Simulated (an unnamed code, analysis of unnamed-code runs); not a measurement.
## Preparing SrAl2S4 (Cccm) as a host crystal

Aim: the runs on the perfect crystal SrAl2S4 (Cccm) that a defect calculation needs first.

Method: plane-wave PAW DFT, PBEsol; single point of the host's primitive cell on a dense mesh, in the first sound run; inputs show where later runs differ, in the unnamed code.

### Step 1. The structure

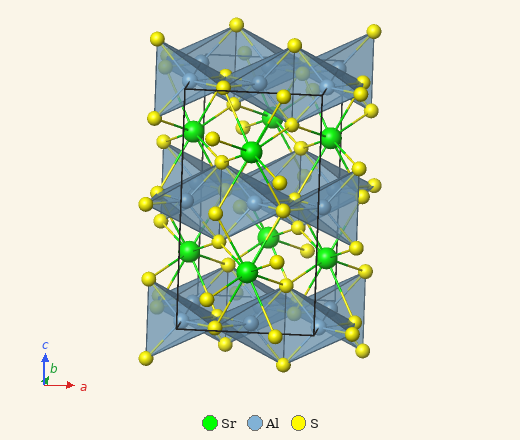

The cell as given, slightly off an axis (strontium green, aluminium light blue, sulfur yellow). This picture shows the conventional cell, with its axes. Some periodic images of atoms are drawn too.

### Step 2. Primitive cell on a dense mesh

A dense mesh gives the host's converged energy, against which the supercell's sampling is tested.

Contents of dense/input.yaml:

```yaml
crystal:
  lattice:
    - [2.9585428158, -5.1834085452, 0.0]
    - [2.9585428158, 5.1834085452, 0.0]
    - [0.0, 0.0, 10.4147745214]
  atoms:
    - { symbol: Sr, position: [0.5, 0.5, 0.25] }
    - { symbol: Sr, position: [0.5, 0.5, 0.75] }
    - { symbol: Al, position: [0.7627812155, 0.2396273629, 0.0] }
    - { symbol: Al, position: [0.2372187845, 0.7603726371, 0.0] }
    - { symbol: Al, position: [0.7603726371, 0.2372187845, 0.5] }
    - { symbol: Al, position: [0.2396273629, 0.7627812155, 0.5] }
    - { symbol: S, position: [0.3527276936, 0.1821343324, 0.0] }
    - { symbol: S, position: [0.6472723064, 0.8178656676, 0.0] }
    - { symbol: S, position: [0.8178656676, 0.6472723064, 0.5] }
    - { symbol: S, position: [0.1821343324, 0.3527276936, 0.5] }
    - { symbol: S, position: [0.5, 0.0, 0.3348619159] }
    - { symbol: S, position: [0.0, 0.5, 0.1651380841] }
    - { symbol: S, position: [0.5, 0.0, 0.6651380841] }
    - { symbol: S, position: [0.0, 0.5, 0.8348619159] }
basis:
  ecutwfc: 420
  xc_grid: 2
hamiltonian:
  xc: pbesol
kpoints:
  mp_grid: { grid: [6, 6, 3] }
scf:
  occupations: { method: fermi_dirac, width: 0.01 }
  max_iter: 80
```

Run with:

```console
dft run input.yaml --threads 4 --pin off --max-ram 7536MiB --backend cpu --events-out ev --progress --plain --runs-dir out
```

Numbers of over 12 decimals in the logs are rounded to 6 here.

What it wrote:

```text
Engine: dft, x86_64-unknown-linux-gnu
Pseudopotentials: kind: paw
Pseudopotential: Sr, paw, valence charge 10, recommended cutoff 420 eV (normal), Sr.paw
Pseudopotential: Al, paw, valence charge 3, recommended cutoff 420 eV (normal), Al.paw
Pseudopotential: S, paw, valence charge 6, recommended cutoff 420 eV (normal), S.paw
Functional definition: PBEsol
  exchange = pbesol_x
  correlation = pbesol_c
Crystal: 14 atoms, lattice volume = 319.428 Å³
Basis set: ecut = 420 eV, 6223 PW (Γ), exchange–correlation on 80×80×144 points (8 copies of the dense FFT grid, shifted against one another)
Bands: 54, of which v1, the nominal top of the filled ones, is band 40 counted from 1 (39 counted from 0)
Symmetry: 8 space group operations
Space group: Cccm (ITA 66), of the structure as read, at distance tolerance 6.8e-5 Å
k-points: 26 of 108
Non-local potential: Sr, projectors of the file, l = 0: 3, l = 1: 2, l = 2: 2
Non-local potential: Al, projectors of the file, l = 0: 2, l = 1: 2, l = 2: 1
Non-local potential: S, projectors of the file, l = 0: 2, l = 1: 2, l = 2: 2
PAW form: soft (Blöchl's): semilocal exchange-correlation on the pseudo side does not see the compensation charge
PAW frozen core: Sr, regenerated for the run's functional, and the local potential with it (the file was generated under x = pbe(κ = 0.804, μ = 0.219515), c = pbe(β = 0.066725))
PAW frozen core: Al, regenerated for the run's functional, and the local potential with it (the file was generated under x = pbe(κ = 0.804, μ = 0.219515), c = pbe(β = 0.066725))
PAW frozen core: S, regenerated for the run's functional, and the local potential with it (the file was generated under x = pbe(κ = 0.804, μ = 0.219515), c = pbe(β = 0.066725))
PAW one-centre angular grid: Sr, 110 points (default); XC on 64 Gauss nodes
PAW one-centre angular grid: Al, 110 points (default); XC on 64 Gauss nodes
PAW one-centre angular grid: S, 110 points (default); XC on 64 Gauss nodes
Initial density: superposition of atomic densities (neutral atoms: chi_scale 0, normalization atom), corrected by the library's trained network
Initial wavefunctions: pseudopotential atomic-orbital guess
Functional: x = pbesol(κ = 0.804, μ = 0.123457), c = pbesol(β = 0.046)
SCF iter   1: F=—  HF=-16182.461737 eV  |F-HF|=—  |Δ(HF+E_count)|=         —  Δρ=3.76e-3  dr2=7.16e-2  ethr=1.77e-3  ⟨swp⟩=10.2  Hψ=8398  notcnv=0  defer=11
preconditioner: auto → Resta (q_TF=auto, 2.166 Å⁻¹)  ε∞=3.5  [insulator: Δε(μ)=3.735 eV  Ē_g=11.366 eV  σ=0.010 eV  W_gap=1.00  n_scr=42 (ndim 8)  ℏωp=18.1 eV  f_vac=0.036  D(μ)=0.00/eV (n_scr^D=0)  ε∞_Penn≈3.5]
SCF iter   2: F=—  HF=-16182.443698 eV  |F-HF|=—  |Δ(HF+E_count)|=   1.80e-2  Δρ=1.49e-3  dr2=1.06e-2  ethr=8.95e-5  ⟨swp⟩=2.9  Hψ=2490  notcnv=0  defer=196
SCF iter   3: F=—  HF=-16182.442494 eV  |F-HF|=—  |Δ(HF+E_count)|=   1.20e-3  Δρ=4.03e-4  dr2=4.67e-4  ethr=1.33e-5  ⟨swp⟩=3.2  Hψ=2200  notcnv=0  defer=66
automatic band count: iteration 3 solves 49 bands in place of 54: the levels show a gap, and the empty bands left out lie too high to hold charge; the band table lists the bands solved (type scf.n_extra_bands for more)
SCF iter   4: F=—  HF=-16182.442638 eV  |F-HF|=—  |Δ(HF+E_count)|=   1.44e-4  Δρ=7.18e-5  dr2=1.89e-5  ethr=5.84e-7  ⟨swp⟩=2.4  Hψ=2088  notcnv=0  defer=66
SCF iter   5: F=—  HF=-16182.442875 eV  |F-HF|=—  |Δ(HF+E_count)|=   2.37e-4  Δρ=1.54e-5  dr2=1.07e-6  ethr=2.36e-8  ⟨swp⟩=2.0  Hψ=2209  notcnv=0  defer=66
SCF iter   6: F=-16182.442878 eV  HF=-16182.442877 eV  |F-HF|=4.25e-7  |Δ(HF+E_count)|=   2.19e-6  Δρ=4.36e-6  dr2=1.33e-7  ethr=3.99e-10  ⟨swp⟩=3.0  Hψ=3356  notcnv=0
SCF 1 converged in 6 iterations: F = -16182.442878 eV  dr2 = 1.33e-7
  greatest PAW one-centre occupation: 0.986 electrons in one spin orbital (limit 2), on the Sr atom at site 1 (counted from 0), in its partial waves of l = 0
SCF converged after 6 iterations
Free energy (F): -16182.442878 eV
Harris-Foulkes:  -16182.442877 eV  (|F-HF|=4.25e-7)
Internal energy: -16182.442878 eV  (E = F + TS)
E sigma→0 (E₀):  -16182.442878 eV
Fermi energy:    6.350985 eV
--- Per-component energies (eV) ---
  E_band       = -245.938948
  E_kinetic    = 1445.857666
  E_local      = -2569.031061  (includes V_loc(G=0)·N_el)
  E_nonlocal   = 675.666796
  E_hartree    = 742.719539
  E_xc         = -1275.422622
  E_vxc        = -1145.816966  (∫ρ·V_xc dr)
  E_paw        = -11781.869128  (= ΣΔE_a)
  E_vpaw       = -138.060221  (= ΣTr[D̂ρ^β])
  E_aug_tail   = 0.000000  (compensation charges beyond the density's cutoff)
  E_ewald      = -3421.204912
  E_core_change = 0.840845  (= ΣΔE_core)
  E_smearing   = -0.000000  (= −TS)
  E_closure    = -0.000000  (closes the sum)
  Σ components = -16182.442878   (vs F -16182.442878, Δ=0.00e0)
```

Run time: 3.3 s. Hardware: 4 threads of Intel Xeon 6975P-C (Granite Rapids), shared host; peak memory 0.93 GiB; 12 s of CPU time.

### Step 3. Self-consistent run

This step: plane-wave PAW DFT, PBEsol; single point of the defect-free supercell, a test of its k-points (unnamed code).

System of this step: SrAl2S4 (Cccm). The cell holds 126 atoms: 18 Sr, 36 Al and 72 S. Cell: a = 17.905 Å, b = 17.905 Å, c = 10.415 Å, α = 90.0°, β = 90.0°, γ = 120.6°.

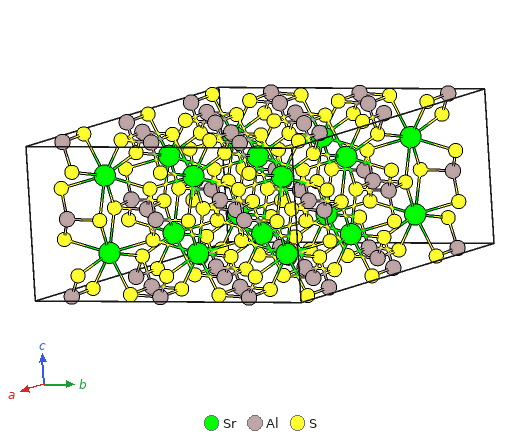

The cell of this step (strontium green, aluminium light grey, sulfur yellow). Some periodic images of atoms are drawn too.

Contents of pristine.sampling/input.yaml:

```yaml
crystal:
  lattice:
    - [8.8756284473, -15.5502256356, 0.0]
    - [8.8756284473, 15.5502256356, 0.0]
    - [0.0, 0.0, 10.4147745214]
  atoms:
    - { symbol: Sr, position: [0.1666666667, 0.1666666667, 0.25] }
    - { symbol: Sr, position: [0.1666666667, 0.1666666667, 0.75] }
    - { symbol: Al, position: [0.2542604052, 0.0798757876, 0.0] }
    - { symbol: Al, position: [0.0790729282, 0.2534575457, 0.0] }
    - { symbol: Al, position: [0.2534575457, 0.0790729282, 0.5] }
    - { symbol: Al, position: [0.0798757876, 0.2542604052, 0.5] }
    - { symbol: S, position: [0.1175758979, 0.0607114441, 0.0] }
    - { symbol: S, position: [0.2157574355, 0.2726218892, 0.0] }
    - { symbol: S, position: [0.2726218892, 0.2157574355, 0.5] }
    - { symbol: S, position: [0.0607114441, 0.1175758979, 0.5] }
    - { symbol: S, position: [0.1666666667, 0.0, 0.3348619159] }
    - { symbol: S, position: [0.0, 0.1666666667, 0.1651380841] }
    - { symbol: S, position: [0.1666666667, 0.0, 0.6651380841] }
    - { symbol: S, position: [0.0, 0.1666666667, 0.8348619159] }
    - { symbol: Sr, position: [0.1666666667, 0.5, 0.25] }
    - { symbol: Sr, position: [0.1666666667, 0.5, 0.75] }
    - { symbol: Al, position: [0.2542604052, 0.413209121, 0.0] }
    - { symbol: Al, position: [0.0790729282, 0.586790879, 0.0] }
    - { symbol: Al, position: [0.2534575457, 0.4124062615, 0.5] }
    - { symbol: Al, position: [0.0798757876, 0.5875937385, 0.5] }
    - { symbol: S, position: [0.1175758979, 0.3940447775, 0.0] }
    - { symbol: S, position: [0.2157574355, 0.6059552225, 0.0] }
    - { symbol: S, position: [0.2726218892, 0.5490907688, 0.5] }
    - { symbol: S, position: [0.0607114441, 0.4509092312, 0.5] }
    - { symbol: S, position: [0.1666666667, 0.3333333333, 0.3348619159] }
    - { symbol: S, position: [0.0, 0.5, 0.1651380841] }
    - { symbol: S, position: [0.1666666667, 0.3333333333, 0.6651380841] }
    - { symbol: S, position: [0.0, 0.5, 0.8348619159] }
    - { symbol: Sr, position: [0.1666666667, 0.8333333333, 0.25] }
    - { symbol: Sr, position: [0.1666666667, 0.8333333333, 0.75] }
[... 90 atom lines left out ...]
    - { symbol: S, position: [0.9392885559, 0.8824241021, 0.5] }
    - { symbol: S, position: [0.7273781108, 0.7842425645, 0.5] }
    - { symbol: S, position: [0.8333333333, 0.6666666667, 0.3348619159] }
    - { symbol: S, position: [0.6666666667, 0.8333333333, 0.1651380841] }
    - { symbol: S, position: [0.8333333333, 0.6666666667, 0.6651380841] }
    - { symbol: S, position: [0.6666666667, 0.8333333333, 0.8348619159] }
basis:
  ecutwfc: 420
  xc_grid: 2
hamiltonian:
  xc: pbesol
kpoints:
  mp_grid: { grid: [1, 1, 1] }
scf:
  occupations: { method: fermi_dirac, width: 0.01 }
  max_iter: 80
```

What it wrote:

```text
[...]
Crystal: 126 atoms, lattice volume = 2874.853 Å³
Basis set: ecut = 420 eV, 56257 PW (Γ), exchange–correlation on 240×240×144 points (8 copies of the dense FFT grid, shifted against one another)
Bands: 486, of which v1, the nominal top of the filled ones, is band 360 counted from 1 (359 counted from 0)
Symmetry: 72 space group operations
[...]
k-points: 1
[...]
SCF iter   1: F=—  HF=-145640.633753 eV  |F-HF|=—  |Δ(HF+E_count)|=         —  Δρ=3.43e-3  dr2=5.35e-1  ethr=1.77e-3  ⟨swp⟩=10.0  Hψ=2935  notcnv=0  defer=41
[...]
SCF iter   6: F=-145640.472801 eV  HF=-145640.472800 eV  |F-HF|=9.31e-7  |Δ(HF+E_count)|=   8.12e-6  Δρ=3.10e-6  dr2=4.01e-7  ethr=1.39e-10  ⟨swp⟩=3.0  Hψ=1141  notcnv=0
SCF 1 converged in 6 iterations: F = -145640.472801 eV  dr2 = 4.01e-7
[...]
SCF converged after 6 iterations
Free energy (F): -145640.472801 eV
[...]
Internal energy: -145640.472801 eV  (E = F + TS)
E sigma→0 (E₀):  -145640.472801 eV
Fermi energy:    6.341589 eV
[...]
```

Elapsed: 13 s, on 4 threads; peak memory 3.7 GiB.

This step gave:

```yaml
energy_over_dense_mesh: 0.01201 eV/atom
```

[end of part 1 of 3]

[Logs are printed without paths, hosts, clocks, repeated set-up lines and the standing remarks that a program may print on its own settings, such as how far it seeks lower states.]

[Hosts, paths, dates, database ids (printed as entryN), source tags and the programs' standing remarks are cut or masked in the printed files.]

[Runs of the host that timed out are not shown.]

[For some hosts the program warned that the k-mesh of the response run may be too coarse for force constants and the static dielectric constant; such warnings are not always shown.]
